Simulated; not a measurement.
# What a change does: single-point calculation on C

System: C (P1, 8 atoms in the cell).
Method of run A: DFT r2SCAN, scalar-relativistic, plane waves, PAW, no spin polarisation.

The structure derives from an entry of the Crystallography Open Database. Text and figures count atoms from 1; the logs count them from 0 in places.

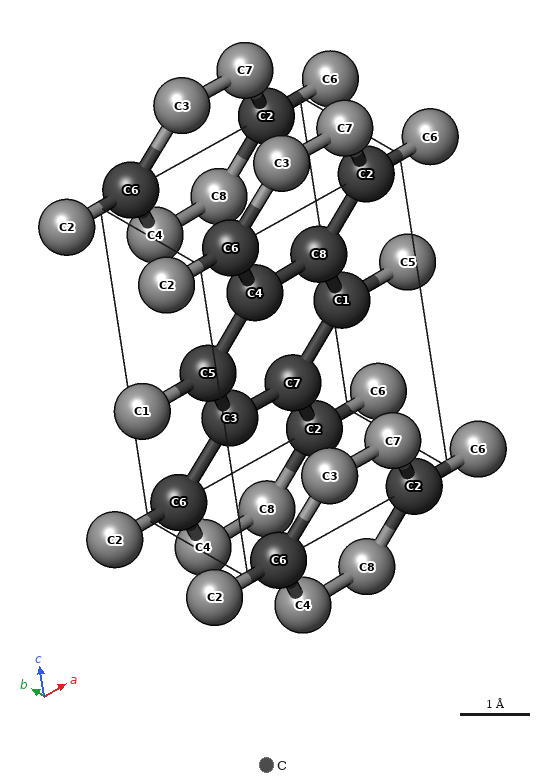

**Figure 1.** The input geometry (ball-and-stick view of the cell of the calculation, seen slightly off an axis; neighbours outside the cell are drawn fainter; atoms are numbered from 1 in the order of the input).

### The input, run A
```yaml
crystal:
  lattice:
    - [0.0, -4.2535130786, 0.0]
    - [-2.4558424086, -2.1267565393, -3.5617636578]
    - [2.4558424086, -2.1267565393, -3.5617636578]
  atoms:
    - { symbol: C, position: [0.8413443546, 0.5031089897, 0.4963738298] }
    - { symbol: C, position: [0.8315805767, -0.0004468648, -0.0027286597] }
    - { symbol: C, position: [0.3420221097, 0.7448550913, 0.25223694] }
    - { symbol: C, position: [0.3385017095, 0.2493859347, 0.7461922074] }
    - { symbol: C, position: [0.1684711407, 0.4957714858, 0.5033097965] }
    - { symbol: C, position: [0.1537134316, 0.0002395649, 1.001687926] }
    - { symbol: C, position: [0.661403688, 0.7525266074, 0.249858964] }
    - { symbol: C, position: [0.6629629892, 0.254559191, 0.7530689959] }
basis:
  ecutwfc: 500
kpoints:
  mp_grid: { grid: [8, 8, 8] }
hamiltonian:
  xc: r2scan
scf:
  occupations: { method: gaussian, width: 0.05 }
output:
  forces: true
  stress: true
  eigenvalues: true
```

Launched with:
```bash
dft run input.yaml --threads 1 --pin off --max-ram 2560MiB --backend cpu --events-out ev --progress --plain --runs-dir out
```

Hardware: 1 thread of Intel Xeon @ 2.70GHz, 189 GiB of memory available, shared host.

### Output, shortened to warnings, some set-up lines, iterations and results (run A)
```
Basis set: ecut = 500 eV, 1855 PW (Γ), exchange–correlation on 128×144×144 points (64 copies of the dense FFT grid, shifted against one another)
Symmetry: 1 space group operations
k-points: 260 of 512 (time reversal used)
Initial density: superposition of atomic densities (neutral atoms: chi_scale 0, normalization atom), corrected by the library's trained network
[...]
SCF iter   1: F=—  HF=-2012.940404 eV  |F-HF|=—  |Δ(HF+E_count)|=         —  Δρ=7.41e-3  dr2=1.15e-2  dr2_τ=1.66e0  ethr=1.77e-3  ⟨swp⟩=6.1  Hψ=31058  notcnv=0  defer=54
SCF iter   2: F=—  HF=-2013.090620 eV  |F-HF|=—  |Δ(HF+E_count)|=   1.50e-1  Δρ=4.75e-3  dr2=4.83e-3  dr2_τ=2.50e-4  ethr=3.61e-5  ⟨swp⟩=2.3  Hψ=13985  notcnv=0  defer=762
SCF iter   3: F=—  HF=-2013.091369 eV  |F-HF|=—  |Δ(HF+E_count)|=   7.49e-4  Δρ=2.05e-3  dr2=2.01e-3  dr2_τ=1.98e-4  ethr=1.51e-5  ⟨swp⟩=2.0  Hψ=10386  notcnv=0  defer=502
SCF iter   4: F=—  HF=-2013.090997 eV  |F-HF|=—  |Δ(HF+E_count)|=   3.72e-4  Δρ=8.44e-4  dr2=2.20e-4  dr2_τ=1.09e-5  ethr=6.27e-6  ⟨swp⟩=2.5  Hψ=9520  notcnv=0  defer=502
SCF iter   5: F=—  HF=-2013.090970 eV  |F-HF|=—  |Δ(HF+E_count)|=   2.66e-5  Δρ=9.32e-5  dr2=4.69e-6  dr2_τ=4.05e-7  ethr=6.88e-7  ⟨swp⟩=2.5  Hψ=9691  notcnv=0  defer=502
SCF iter   6: F=—  HF=-2013.090971 eV  |F-HF|=—  |Δ(HF+E_count)|=   1.09e-6  Δρ=2.78e-5  dr2=6.42e-7  dr2_τ=7.64e-8  ethr=1.47e-8  ⟨swp⟩=2.0  Hψ=9007  notcnv=0  defer=502
SCF iter   7: F=-2013.090971 eV  HF=-2013.090971 eV  |F-HF|=3.30e-8  |Δ(HF+E_count)|=   4.91e-8  Δρ=1.63e-5  dr2=7.82e-8  dr2_τ=9.60e-9  ethr=3.13e-10  ⟨swp⟩=9.7  Hψ=31567  …
SCF 1 converged in 7 iterations: F = -2013.090971 eV  dr2 = 7.82e-8
SCF converged after 7 iterations
Free energy (F): -2013.090971 eV
Harris-Foulkes:  -2013.090971 eV  (|F-HF|=3.30e-8)
Internal energy: -2013.090655 eV  (E = F + TS)
E sigma→0 (E₀):  -2013.090813 eV
Entropy (-TS):   -0.000316 eV (-0.040 meV/atom)
Fermi energy:    6.413571 eV
--- Per-component energies (eV) ---
  E_band       = -108.533041
  E_kinetic    = 727.271993
  E_local      = -1352.500312  (includes V_loc(G=0)·N_el)
  E_nonlocal   = 215.827895
  E_hartree    = 424.458228
  E_xc         = -377.744683
  E_vxc        = -523.300026  (∫ρ·V_xc dr)
  E_paw        = -807.079307  (= ΣΔE_a)
  E_vpaw       = -54.085807  (= ΣTr[D̂ρ^β])
  E_aug_tail   = 0.000041  (compensation charges beyond the density's cutoff)
  E_vtau       = 29.340463  (kinetic-family band-sum trace: ∫τ·v_τ [+ j·A + Jᵃ·Aᵃ] dr)
  E_ewald      = -843.126321
  E_core_change = -0.198190  (= ΣΔE_core)
  E_smearing   = -0.000316  (= −TS)
  E_closure    = -0.000000  (closes the sum)
  Σ components = -2013.090971   (vs F -2013.090971, Δ=0.00e0)
--- Forces (eV/Å), atoms counted from 1 ---
  atom   1  C      0.83252278     2.07208424    -0.23673596
  atom   2  C      0.04103120     0.53442072    -0.41472849
  atom   3  C     -0.95645379     3.12556600    -0.24367166
  atom   4  C      1.42726365     1.34363864    -0.46017366
  atom   5  C     -1.18095933    -1.03411826     0.13265072
  atom   6  C      0.17795982    -3.57625008     0.34634826
  atom   7  C      0.43514659    -1.95236815     0.28252480
  atom   8  C     -0.77651294    -0.51293841     0.59377625
  max |Σ_I F_I| component: 3.47e-5 eV/Å
--- Stress (GPa, compression-positive) ---
       -1.276691      -0.545182       0.057255
       -0.545183       3.853647       0.233009
        0.057255       0.233010      -0.137656
  P = ⅓ Tr σ = 0.8131 GPa (8.131 kbar)
```

Run B used a changed input.

### The two runs side by side

```csv
quantity,run A,run B
outcome,converged,converged
free energy per atom (eV),−251.6364,−251.6357
pressure (GPa),0.81,0.83
largest force (eV/Å),3.597,3.598
SCF iterations,7,7
irreducible k-points,260,260
plane waves at Γ,1855,1623
wall time (shared host),64 s,57 s
```

Which change of the input explains these differences?

The change (lines with − go, lines with + come):
```diff
-  ecutwfc: 500
+  ecutwfc: "33.1 Ry"
```

The free energy of run B is 0.7 meV per atom higher, which measures how much it depends on this numerical setting. More plane waves can only lower the energy of a fixed Hamiltonian, so the higher cutoff gives the lower value. The number of SCF iterations is the same. The plane waves at Γ go from 1855 to 1623.

### Output, shortened to warnings, some set-up lines, iterations and results (run B)
```
Warning: basis.ecutwfc = 450.3484423711014 eV is below the records' recommended 500 eV, and the density's cutoff is lower with it unless basis.ecutrho_ratio is high enough to keep the records' density cutoff: compare with a run at a higher cutoff
Basis set: ecut = 450.3484423711014 eV, 1623 PW (Γ), exchange–correlation on 120×144×144 points (64 copies of the dense FFT grid, shifted against one another)
Symmetry: 1 space group operations
k-points: 260 of 512 (time reversal used)
Initial density: superposition of atomic densities (neutral atoms: chi_scale 0, normalization atom), corrected by the library's trained network
[...]
SCF iter   1: F=—  HF=-2012.934126 eV  |F-HF|=—  |Δ(HF+E_count)|=         —  Δρ=7.41e-3  dr2=1.16e-2  dr2_τ=1.66e0  ethr=1.77e-3  ⟨swp⟩=6.1  Hψ=30918  notcnv=0  defer=52
SCF iter   2: F=—  HF=-2013.085307 eV  |F-HF|=—  |Δ(HF+E_count)|=   1.51e-1  Δρ=4.73e-3  dr2=4.81e-3  dr2_τ=2.41e-4  ethr=3.62e-5  ⟨swp⟩=2.2  Hψ=13975  notcnv=0  defer=762
SCF iter   3: F=—  HF=-2013.086077 eV  |F-HF|=—  |Δ(HF+E_count)|=   7.70e-4  Δρ=2.01e-3  dr2=1.96e-3  dr2_τ=1.87e-4  ethr=1.50e-5  ⟨swp⟩=2.0  Hψ=10137  notcnv=0  defer=502
SCF iter   4: F=—  HF=-2013.085713 eV  |F-HF|=—  |Δ(HF+E_count)|=   3.64e-4  Δρ=8.26e-4  dr2=2.13e-4  dr2_τ=1.00e-5  ethr=6.13e-6  ⟨swp⟩=2.5  Hψ=9472  notcnv=0  defer=502
SCF iter   5: F=—  HF=-2013.085688 eV  |F-HF|=—  |Δ(HF+E_count)|=   2.54e-5  Δρ=9.17e-5  dr2=4.47e-6  dr2_τ=3.97e-7  ethr=6.65e-7  ⟨swp⟩=2.5  Hψ=9694  notcnv=0  defer=502
SCF iter   6: F=—  HF=-2013.085690 eV  |F-HF|=—  |Δ(HF+E_count)|=   2.12e-6  Δρ=2.76e-5  dr2=6.42e-7  dr2_τ=7.56e-8  ethr=1.40e-8  ⟨swp⟩=2.0  Hψ=8943  notcnv=0  defer=502
SCF iter   7: F=-2013.085690 eV  HF=-2013.085690 eV  |F-HF|=3.27e-8  |Δ(HF+E_count)|=   5.00e-8  Δρ=1.67e-5  dr2=8.34e-8  dr2_τ=9.60e-9  ethr=3.13e-10  ⟨swp⟩=9.6  Hψ=31456  …
SCF 1 converged in 7 iterations: F = -2013.085690 eV  dr2 = 8.34e-8
SCF converged after 7 iterations
Free energy (F): -2013.085690 eV
Harris-Foulkes:  -2013.085690 eV  (|F-HF|=3.27e-8)
Internal energy: -2013.085374 eV  (E = F + TS)
E sigma→0 (E₀):  -2013.085532 eV
Entropy (-TS):   -0.000316 eV (-0.039 meV/atom)
Fermi energy:    6.413635 eV
--- Per-component energies (eV) ---
  E_band       = -108.533980
  E_kinetic    = 727.282142
  E_local      = -1352.475569  (includes V_loc(G=0)·N_el)
  E_nonlocal   = 215.801311
  E_hartree    = 424.450788
  E_xc         = -377.746168
  E_vxc        = -523.299381  (∫ρ·V_xc dr)
  E_paw        = -807.073408  (= ΣΔE_a)
  E_vpaw       = -54.079024  (= ΣTr[D̂ρ^β])
  E_aug_tail   = 0.000041  (compensation charges beyond the density's cutoff)
  E_vtau       = 29.338841  (kinetic-family band-sum trace: ∫τ·v_τ [+ j·A + Jᵃ·Aᵃ] dr)
  E_ewald      = -843.126321
  E_core_change = -0.198190  (= ΣΔE_core)
  E_smearing   = -0.000316  (= −TS)
  E_closure    = -0.000000  (closes the sum)
  Σ components = -2013.085690   (vs F -2013.085690, Δ=0.00e0)
--- Forces (eV/Å), atoms counted from 1 ---
  atom   1  C      0.83248045     2.07219090    -0.23670322
  atom   2  C      0.04108886     0.53470563    -0.41465234
  atom   3  C     -0.95654529     3.12576923    -0.24361916
  atom   4  C      1.42749206     1.34368624    -0.46010459
  atom   5  C     -1.18098957    -1.03423677     0.13262245
  atom   6  C      0.17799545    -3.57639662     0.34630893
  atom   7  C      0.43519611    -1.95256967     0.28248429
  atom   8  C     -0.77672148    -0.51314918     0.59368179
  max |Σ_I F_I| component: 1.82e-5 eV/Å
--- Stress (GPa, compression-positive) ---
       -1.256862      -0.545338       0.057266
       -0.545338       3.874272       0.232967
        0.057266       0.232967      -0.138187
  P = ⅓ Tr σ = 0.8264 GPa (8.264 kbar)
```

For run B: These settings are looser than, or depart from, a standard set-up, so the numbers are not reference values for this system. Warnings: the cutoff is below the recommended one.
